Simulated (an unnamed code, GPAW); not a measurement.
# Optical spectrum of TlZnCl3 (model structure), level by level

Settings are changed, step by step, from a base run on TlZnCl3 (model structure). The cell was made here by substitution or stacking, whether or not such a phase is known. It was built so: All Mn replaced by Zn in the Pm-3m structure of MnTlCl3. The cell is first relaxed with the unnamed code.

Program: GPAW 26.7.0. Level of theory: DFT, RPBE, plane-wave PAW (GPAW data sets), scalar-relativistic, RPA, optical limit. Results are calculated unless marked as measured.

**1. The starting structure**

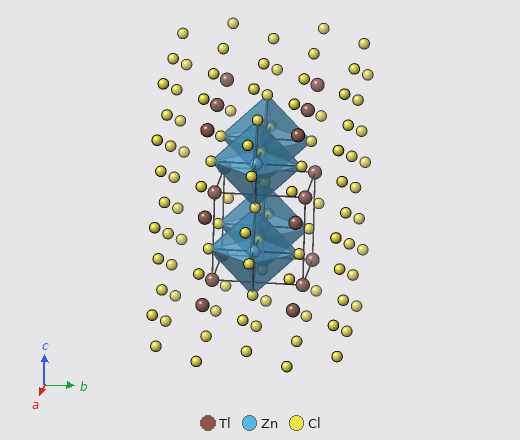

Start, viewed slightly off an axis; thallium brown, zinc blue, chlorine yellow. 2×1×2 cells are drawn. Some periodic images of atoms are drawn too.

As a file:

```cif
data_structure
_symmetry_space_group_name_H-M 'Pm-3m'
_symmetry_Int_Tables_number 221
_cell_length_a 4.9378
_cell_length_b 4.9378
_cell_length_c 4.9378
_cell_angle_alpha 90.000
_cell_angle_beta 90.000
_cell_angle_gamma 90.000
_cell_volume 120.39
loop_
_atom_site_label
_atom_site_type_symbol
_atom_site_symmetry_multiplicity
_atom_site_Wyckoff_symbol
_atom_site_fract_x
_atom_site_fract_y
_atom_site_fract_z
_atom_site_occupancy
Tl1 Tl 1 a 0.00000 0.00000 0.00000 1
Zn1 Zn 1 b 0.50000 0.50000 0.50000 1
Cl1 Cl 3 c 0.50000 0.00000 0.50000 1
```

**2. Relaxation**

The structure was built or cut out here, so it is relaxed before any spectrum is computed.

This step: DFT, RPBE, plane-wave PAW, default files, scalar-relativistic, relaxation (unnamed code).

input.yaml reads:

```yaml
crystal:
  lattice:
    - [4.93781558, 0.0, 0.0]
    - [0.0, 4.93781558, 0.0]
    - [0.0, 0.0, 4.93781558]
  atoms:
    - { symbol: Tl, position: [0.0, 0.0, 0.0] }
    - { symbol: Zn, position: [0.5, 0.5, 0.5] }
    - { symbol: Cl, position: [0.5, 0.0, 0.5] }
    - { symbol: Cl, position: [0.5, 0.5, 0.0] }
    - { symbol: Cl, position: [0.0, 0.5, 0.5] }
kpoints:
  mp_grid: { grid: [5, 5, 5] }
scf:
  occupations: { method: fermi_dirac, width: 0.05 }
hamiltonian:
  xc: rpbe
output:
  forces: true
  stress: true
relax:
  f_tol: 0.02
  max_steps: 50
  cell: {}
```

On the command line:

```console
$ dft run input.yaml --threads 1 --pin off --max-ram 4096MiB --backend cpu --events-out ev --progress --plain --runs-dir out
```

Numbers of over 12 decimals in the logs are rounded to 6 here.

Output:

```text
Engine: dft, aarch64-unknown-linux-gnu
Pseudopotentials: kind: paw
Pseudopotential: Tl, paw, valence charge 13, recommended cutoff 420 eV (normal), Tl.paw
Pseudopotential: Zn, paw, valence charge 12, recommended cutoff 420 eV (normal), Zn.paw
Pseudopotential: Cl, paw, valence charge 7, recommended cutoff 420 eV (normal), Cl.paw
Functional definition: RPBE
  parameter kappa = 0.804
[...]
cell:  # Å, volume = 132.1593 Å³
    - [5.093691, 0, 0]
    - [0, 5.093691, 0]
    - [0, 0, 5.093691]
  atoms:
    - { symbol: Tl, position: [0, 0, 0] }
    - { symbol: Zn, position: [0.500000, 0.500000, 0.500000] }
    - { symbol: Cl, position: [0.500000, 0, 0.500000] }
    - { symbol: Cl, position: [0.500000, 0.500000, 0] }
    - { symbol: Cl, position: [0, 0.500000, 0.500000] }
[key lines of the parts left out:]
SCF converged after 8 iterations
Free energy (F): -18038.483641 eV
Fermi energy:    3.743730 eV
P = ⅓ Tr σ = 0.0082 GPa (0.082 kbar)
```

The job ended after 9.6 s (1 thread of Arm Neoverse V2, shared host; peak memory 0.38 GiB).

Relaxation path:

```csv
step,energy less that of the first step (eV),largest force component (eV/Å),pressure (GPa),volume (Å³)
1,0.0000,0.0000,3.38,120.39
2,-0.0929,0.0000,1.25,127.09
3,-0.1107,0.0000,0.18,131.40
4,-0.1110,0.0000,0.01,132.16
5*,-0.1139,0.0000,0.01,132.16
```

Relaxation steps marked * repeat the geometry before them on a plane-wave basis chosen anew for their cell, so energy and pressure can jump there.

Forces are held to the 48 operations that the run works with; a distortion that breaks them can't arise in this run.

```
conventional cell, symmetrised  before  after  change
                         a (Å)   4.938  5.094  +3.2 %
                         b (Å)   4.938  5.094  +3.2 %
                         c (Å)   4.938  5.094  +3.2 %
              volume (Å³/atom)   24.08  26.43  +9.8 %
```

The relaxed structure:

```cif
data_structure
_symmetry_space_group_name_H-M 'P 1'
_symmetry_Int_Tables_number 1
_cell_length_a 5.0937
_cell_length_b 5.0937
_cell_length_c 5.0937
_cell_angle_alpha 90.000
_cell_angle_beta 90.000
_cell_angle_gamma 90.000
_cell_volume 132.16
loop_
_atom_site_label
_atom_site_type_symbol
_atom_site_fract_x
_atom_site_fract_y
_atom_site_fract_z
_atom_site_occupancy
Tl1 Tl 0.00000 0.00000 0.00000 1
Zn2 Zn 0.50000 0.50000 0.50000 1
Cl3 Cl 0.50000 0.00000 0.50000 1
Cl4 Cl 0.50000 0.50000 0.00000 1
Cl5 Cl 0.00000 0.50000 0.50000 1
```

The relaxation ends with a pressure of 0.01 GPa.

**3. Ground state**

First the ground state: is it a metal or has it a gap?

This step: DFT, RPBE, plane-wave PAW (GPAW data sets), scalar-relativistic, ground state (GPAW 26.7.0).

gs.py reads:

```python
from ase import Atoms
from ase.dft.bandgap import bandgap
from gpaw import GPAW, PW, FermiDirac

atoms = Atoms(['Tl', 'Zn', 'Cl', 'Cl', 'Cl'],
              cell=[[5.09369074, 0.00000000, 0.00000000],
                    [0.00000000, 5.09369074, 0.00000000],
                    [0.00000000, 0.00000000, 5.09369074]],
              scaled_positions=[[1.00000000, 0.00000000, 1.00000000],
                                [0.50000000, 0.50000000, 0.50000000],
                                [0.50000000, 1.00000000, 0.50000000],
                                [0.50000000, 0.50000000, 0.00000000],
                                [0.00000000, 0.50000000, 0.50000000]],
              pbc=[True, True, True])
atoms.calc = GPAW(mode=PW(500), xc='RPBE', kpts={'size': (5, 5, 5), 'gamma': True},
                  occupations=FermiDirac(0.05), maxiter=150, txt='gs.txt')
print('energy (eV)', atoms.get_potential_energy())
print('Fermi level (eV)', atoms.calc.get_fermi_level())
print('valence electrons', atoms.calc.get_number_of_electrons())
print('gap (eV)', bandgap(atoms.calc, output=None)[0])
print('direct gap (eV)', bandgap(atoms.calc, direct=True, output=None)[0])
atoms.calc.write('gs.gpw')
```

On the command line:

```console
$ OMP_NUM_THREADS=1 python gs.py
```

Output:

```text
__  _  _
 | _ |_)|_||  |
 |__||  | ||/\| - 26.7.0

Versions:
  Python: 3.12.14
  ASE:    3.29.0
  Numpy:  2.5.5
  Scipy:  1.18.1
  Libxc:  7.0.0

Input parameters:
  mode=PW(ecut=500.0),
  kpts=MonkhorstPack(size=(5, 5, 5), gamma=True),
  maxiter=150,
  occupations=Occupations(name='fermi-dirac', width=0.05, fixmagmom=False),
  xc=XC(name='RPBE')

Diagonalizing LCAO Hamiltonian
Converting LCAO to pw mode
[...]
|         28 |         9.968 |     0.000 |
|         29 |        11.761 |     0.000 |

Gap: 1.475 eV
Transition (v -> c):
  (s=0, k=9, n=22, [0.40, 0.40, 0.40]) -> (s=0, k=0, n=23, [0.00, 0.00, 0.00])
Direct/indirect transitions are different
Direct gap: 1.954 eV
Transition at: (s=0, k=0, n=22, [0.00, 0.00, 0.00])

--- standard output ---
energy (eV) -12.827451
Fermi level (eV) 2.138146
valence electrons 46.0
gap (eV) 1.474517
direct gap (eV) 1.954075
[key lines of the parts left out:]
Converged in 12 steps
Free energy:     -12.827451
dipole moment: (1.990903, -1.990881, 1.990903)  # |e|*Ang
```

Numbers from this step:

| Property | Result |
| --- | --- |
| energy | -12.83 eV |
| Fermi energy | 2.138 eV |
| gap on the k-mesh | 1.475 eV |
| direct gap on the mesh | 1.954 eV |
| electrons | 46 |

There is a gap, 1.47 eV on this mesh (points off the mesh can give less), so no carriers' term is needed.

**4. Bands for the response**

At the fixed density, many empty bands are solved on the mesh of the response, since the spectrum sums over them.

This step: DFT, RPBE, plane-wave PAW (GPAW data sets), scalar-relativistic, bands at fixed density (GPAW 26.7.0).

nscf.py reads:

```python
from ase.dft.bandgap import bandgap
from gpaw import GPAW, FermiDirac

calc = GPAW('gs.gpw').fixed_density(kpts={'size': (6, 6, 6), 'gamma': True}, nbands=72, convergence={'bands': 66},
                                    occupations=FermiDirac(0.001), txt='nscf.txt')
print('gap (eV)', bandgap(calc, output=None)[0])
print('direct gap (eV)', bandgap(calc, direct=True, output=None)[0])
print('top band over the Fermi level (eV)', min(calc.get_eigenvalues(kpt=k)[65] for k in range(len(calc.get_ibz_k_points()))) - calc.get_fermi_level())
calc.write('full.gpw', mode='all')
```

On the command line:

```console
$ OMP_NUM_THREADS=1 python nscf.py
```

Output:

```text
Diagonalizing LCAO Hamiltonian
Converting LCAO to pw mode
convergence criteria:
- Maximum integral of absolute [eigenst]ate change: 4e-08 eV^2 / valence electron
maximum number of iterations: 150

SCF iterations
|iter     |      energy | eigst |  dens |
|iter:   1||             | +3.91 |       |
|iter:   2||             | +2.87 |       |
|iter:   3||             | +1.92 |       |
[...]
[... 35 further cycles ...]
[...]
|iter:  53||             | -7.06 |       |
|iter:  54||             | -7.23 |       |
|iter:  55||             | -7.62c|       |
SCF steps: 55
  __  _  _
 | _ |_)|_||  |
 |__||  | ||/\| - 26.7.0

Versions:
  Python: 3.12.14
  ASE:    3.29.0
  Numpy:  2.5.5
  Scipy:  1.18.1
  Libxc:  7.0.0

Input parameters:
  mode=PW(ecut=500.0),
  convergence={'bands': 66},
  gpts=array([27, 27, 27]),
  kpts=MonkhorstPack(size=(6, 6, 6), gamma=True),
  maxiter=150,
  nbands=72,
  occupations=Occupations(name='fermi-dirac', width=0.001, fixmagmom=False),
  parallel={},
  xc=XC(name='RPBE')

--- standard output ---
gap (eV) 1.400111
direct gap (eV) 1.954075
top band over the Fermi level (eV) 24.092747697968
```

This step gave:

```
gap on the k-mesh : 1.400 eV
```

**5. Dielectric function, RPA**

Transitions between filled and empty bands, summed over the zone, give the optical response, so mesh, band count and broadening shape it.

The induced potential is part of this response.

This step: DFT, RPBE, plane-wave PAW (GPAW data sets), scalar-relativistic, RPA, optical limit (GPAW 26.7.0).

df.py reads:

```python
from gpaw.response.df import DielectricFunction

df = DielectricFunction('full.gpw', frequencies={'type': 'nonlinear', 'domega0': 0.03, 'omega2': 8},
                        ecut=50,
                        eta=0.05,
                        nbands=66,
                        txt='df.txt')
for direction in ['x']:
    df.get_dielectric_function(xc='RPA', direction=direction, filename=f'df_{direction}.csv')
```

On the command line:

```console
$ OMP_NUM_THREADS=1 python df.py
```

Output:

```text
Using integrator: PointIntegrator
NonLinearFrequencyDescriptor(from 0.000 to 39.674 eV, 434 points)
Nonperiodic BCs:  [False False False]
Using integrator: PointIntegrator
NonLinearFrequencyDescriptor(from 0.000 to 39.674 eV, 434 points)
Nonperiodic BCs:  [False False False]

Calculating chi0 body with:
    Ground state adapter containing:
    Number of spins: 1
    Number of kpoints: 216
    Number of irreducible kpoints: 20
    Number of completely occupied states: 23
    Number of partially occupied states: 23

    Linear response parametrization:
    q_c: [0.0, 0.0, 0.0]
[...]
Calculating chi0 optical extensions with:
    Ground state adapter containing:
    Number of spins: 1
    Number of kpoints: 216
    Number of irreducible kpoints: 20
    Number of completely occupied states: 23
    Number of partially occupied states: 23

    Linear response parametrization:
    Number of frequency points: 434
    Planewave cutoff: 50.0
    Number of bands: 66
    Number of planewaves: 93
    Broadening (eta): 0.05
Integrating chi0 head and wings.

Symmetries of q_c:
    Direct symmetries (Uq -> q): 48
    Indirect symmetries (TUq -> q): 0
In total 48 allowed symmetries.

20 groups of equivalent kpoints. 90.740741% reduction.

Integral kind: spectral function wings
```

Read-outs, printed or worked out from the files:

| Quantity | Value |
| --- | --- |
| electronic dielectric constant ε∞, mean over x, y and z (by symmetry where fewer were run) | 3.856 |
| centre of weight of the strongest loss peak in the window | 17.49 eV |

The Im ε, E ∥ x has structure finer than the step of the table below, so its rows give means over 1 eV, whole bins alone (the curve runs from 0 to 19.9 eV). Peaks (eV: height): 4.1: 2.66, 4.8: 3.49, 5.4: 7.99, 6.2: 6.60, 7.4: 3.35, 8.6: 2.25, 10.2: 5.52.

Sum at mesh points, not converged in k; values under the direct gap are tails of Lorentzian lines. Im ε, E ∥ x against photon energy; means over each step:

```csv
photon energy (eV),"Im ε, E ∥ x"
1,0.0143
2,0.241
3,1.04
4,1.07
5,3.53
6,5.47
7,3.63
8,1.48
9,1.42
10,2.81
11,1.81
12,1.63
13,1.12
14,1.19
15,1.58
16,1.43
17,0.600
18,0.541
19,0.488
```

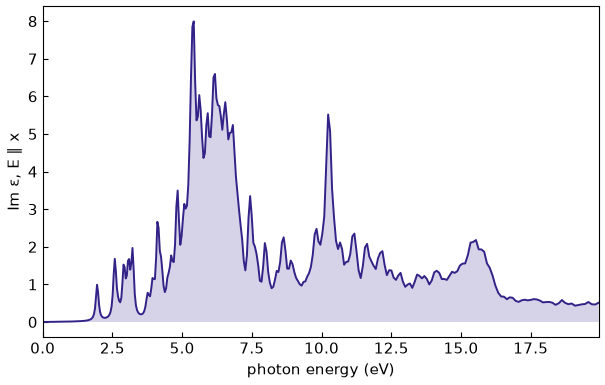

Im ε, E ∥ x, plotted against photon energy.

**6. Local-field cutoff, 20 eV**

The size of the dielectric matrix is changed.

Edit df.py of step 5 so:

```diff
@@ -3,3 +3,3 @@
 df = DielectricFunction('full.gpw', frequencies={'type': 'nonlinear', 'domega0': 0.03, 'omega2': 8},
-                        ecut=50,
+                        ecut=20,
                         eta=0.05,
```

On the command line:

```console
$ OMP_NUM_THREADS=1 python df.py
```

Output:

```text
Using integrator: PointIntegrator
NonLinearFrequencyDescriptor(from 0.000 to 39.674 eV, 434 points)
Nonperiodic BCs:  [False False False]
Using integrator: PointIntegrator
NonLinearFrequencyDescriptor(from 0.000 to 39.674 eV, 434 points)
Nonperiodic BCs:  [False False False]

Calculating chi0 body with:
    Ground state adapter containing:
    Number of spins: 1
    Number of kpoints: 216
    Number of irreducible kpoints: 20
    Number of completely occupied states: 23
    Number of partially occupied states: 23

    Linear response parametrization:
    q_c: [0.0, 0.0, 0.0]
[...]
Calculating chi0 optical extensions with:
    Ground state adapter containing:
    Number of spins: 1
    Number of kpoints: 216
    Number of irreducible kpoints: 20
    Number of completely occupied states: 23
    Number of partially occupied states: 23

    Linear response parametrization:
    Number of frequency points: 434
    Planewave cutoff: 20.0
    Number of bands: 66
    Number of planewaves: 27
    Broadening (eta): 0.05
Integrating chi0 head and wings.

Symmetries of q_c:
    Direct symmetries (Uq -> q): 48
    Indirect symmetries (TUq -> q): 0
In total 48 allowed symmetries.

20 groups of equivalent kpoints. 90.740741% reduction.

Integral kind: spectral function wings
```

This step gave:

- electronic dielectric constant ε∞, mean over x, y and z (by symmetry where fewer were run): 3.946

The local-field cutoff is low, so local fields may not be converged.

The Im ε has structure finer than the step of the table below, so its rows give means over 2 eV, whole bins alone (the curve runs from 0 to 19.9 eV). Peaks (eV: height): base run 4.1: 2.66, 4.8: 3.49, 5.4: 7.99, 6.2: 6.60, 7.4: 3.35, 8.6: 2.25, 10.2: 5.52; local-field cutoff, 20 eV 4.1: 2.69, 4.8: 3.45, 5.4: 8.32, 6.1: 7.03, 7.4: 3.27, 8.6: 2.43, 10.2: 6.50.

The runs together. Table of Im ε by photon energy; means over each step:

```csv
photon energy (eV),base run,"local-field cutoff, 20 eV"
2,0.387,0.388
4,1.33,1.33
6,5.17,5.20
8,1.77,1.80
10,2.14,2.55
12,1.56,1.70
14,1.19,1.40
16,1.33,1.30
18,0.542,0.567
```

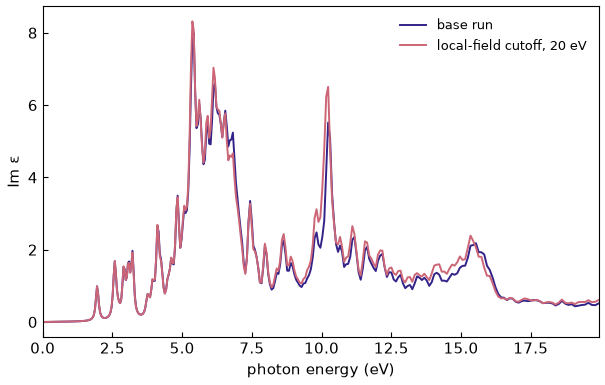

Im ε, plotted against photon energy.

ε∞ goes from 3.86 to 3.95.

**7. Fewer bands**

Against step 5, at the same geometry, the band count changes.

How many empty bands does the window need?

df.py reads:

```python
from gpaw.response.df import DielectricFunction

df = DielectricFunction('full.gpw', frequencies={'type': 'nonlinear', 'domega0': 0.03, 'omega2': 8},
                        ecut=50,
                        eta=0.05,
                        nbands=37,
                        txt='df.txt')
for direction in ['x']:
    df.get_dielectric_function(xc='RPA', direction=direction, filename=f'df_{direction}.csv')
```

On the command line:

```console
$ OMP_NUM_THREADS=1 python df.py
```

Output:

```text
Using integrator: PointIntegrator
NonLinearFrequencyDescriptor(from 0.000 to 27.118 eV, 377 points)
Nonperiodic BCs:  [False False False]
Using integrator: PointIntegrator
NonLinearFrequencyDescriptor(from 0.000 to 27.118 eV, 377 points)
Nonperiodic BCs:  [False False False]

Calculating chi0 body with:
    Ground state adapter containing:
    Number of spins: 1
    Number of kpoints: 216
    Number of irreducible kpoints: 20
    Number of completely occupied states: 23
    Number of partially occupied states: 23

    Linear response parametrization:
    q_c: [0.0, 0.0, 0.0]
[...]
Calculating chi0 optical extensions with:
    Ground state adapter containing:
    Number of spins: 1
    Number of kpoints: 216
    Number of irreducible kpoints: 20
    Number of completely occupied states: 23
    Number of partially occupied states: 23

    Linear response parametrization:
    Number of frequency points: 377
    Planewave cutoff: 50.0
    Number of bands: 37
    Number of planewaves: 93
    Broadening (eta): 0.05
Integrating chi0 head and wings.

Symmetries of q_c:
    Direct symmetries (Uq -> q): 48
    Indirect symmetries (TUq -> q): 0
In total 48 allowed symmetries.

20 groups of equivalent kpoints. 90.740741% reduction.

Integral kind: spectral function wings
```

This step gave:

```
electronic dielectric constant ε∞, mean over x, y and z (by symmetry where fewer were run) : 3.761
```

The runs together. Im ε against photon energy; read off at these points:

```
photon energy (eV)  base run  fewer bands
               0.0         0            0
               1.0    0.0127       0.0125
               2.0     0.662        0.651
               3.0      1.20         1.17
               4.0      1.14         1.10
               5.0      2.47         2.44
               5.4      7.95         7.86
               5.6      5.87         5.82
               6.0      4.92         4.82
               6.2      6.31         6.26
               6.5      5.56         5.58
               7.0      3.29         3.52
               8.0      1.97            -
               9.0      1.40            -
              10.0      2.24            -
              10.2      4.81            -
              11.0      1.73            -
              12.0      1.61            -
              13.0     0.935            -
              14.0      1.22            -
              15.0      1.52            -
              16.0      1.48            -
              17.0     0.552            -
              18.0     0.526            -
              19.0     0.477            -
```

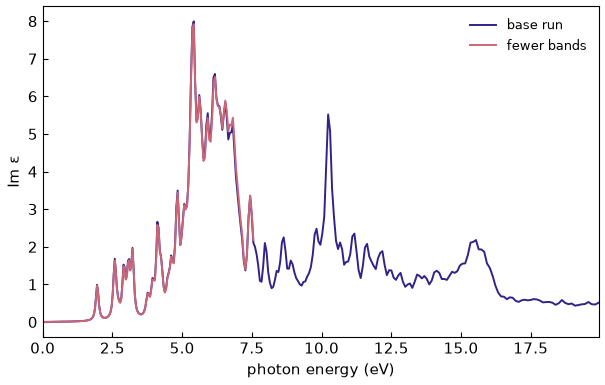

Im ε against photon energy.

ε∞ goes from 3.86 to 3.76.

The most distinct maxima of the Im ε (base run) lie at 4.84, 5.42, 6.18, 7.44 and 10.24 eV, the highest at 5.42 eV. 

**8. Another setting tried**

In this try the input is made faulty on purpose, to show what that does.

Edit df.py of step 7 so:

```diff
@@ -5,5 +5,5 @@
                         eta=0.05,
-                        nbands=37,
+                        nbands=66,
                         txt='df.txt')
-for direction in ['x']:
+for direction in ['w']:
     df.get_dielectric_function(xc='RPA', direction=direction, filename=f'df_{direction}.csv')
```

On the command line:

```console
$ OMP_NUM_THREADS=1 python df.py
```

Output:

```text
Using integrator: PointIntegrator
NonLinearFrequencyDescriptor(from 0.000 to 39.674 eV, 434 points)
Nonperiodic BCs:  [False False False]
Using integrator: PointIntegrator
NonLinearFrequencyDescriptor(from 0.000 to 39.674 eV, 434 points)
Nonperiodic BCs:  [False False False]

Calculating chi0 body with:
    Ground state adapter containing:
    Number of spins: 1
    Number of kpoints: 216
    Number of irreducible kpoints: 20
    Number of completely occupied states: 23
    Number of partially occupied states: 23

    Linear response parametrization:
    q_c: [0.0, 0.0, 0.0]
    Number of frequency points: 434
    Planewave cutoff: 50.0
    Number of bands: 66
    Number of planewaves: 93
    Broadening (eta): 0.05

Integrating chi0 body.

Symmetries of q_c:
    Direct symmetries (Uq -> q): 48
    Indirect symmetries (TUq -> q): 0
In total 48 allowed symmetries.

20 groups of equivalent kpoints. 90.740741% reduction.

Integral kind: spectral function

Calculating chi0 optical extensions with:
    Ground state adapter containing:
    Number of spins: 1
    Number of kpoints: 216
    Number of irreducible kpoints: 20
    Number of completely occupied states: 23
    Number of partially occupied states: 23

    Linear response parametrization:
    Number of frequency points: 434
    Planewave cutoff: 50.0
    Number of bands: 66
    Number of planewaves: 93
    Broadening (eta): 0.05
Integrating chi0 head and wings.

Symmetries of q_c:
    Direct symmetries (Uq -> q): 48
    Indirect symmetries (TUq -> q): 0
In total 48 allowed symmetries.

20 groups of equivalent kpoints. 90.740741% reduction.

Integral kind: spectral function wings

--- standard output ---
[traceback left out]
KeyError: 'w'
```

The run ended with an error.

The fault put into the input: a direction that is no axis.

The base run's input doesn't have this fault.

(Part 1 of 2 ends here.)

[Machine, clock and banner lines and Python warnings are left out of the logs.]

[Logs are printed without paths, hosts, clocks, repeated set-up lines and the standing remarks that a program may print on its own settings, such as how far it seeks lower states.]

[Hosts, paths, dates, database ids (printed as entryN), source tags and the programs' standing remarks are cut or masked in the printed files.]
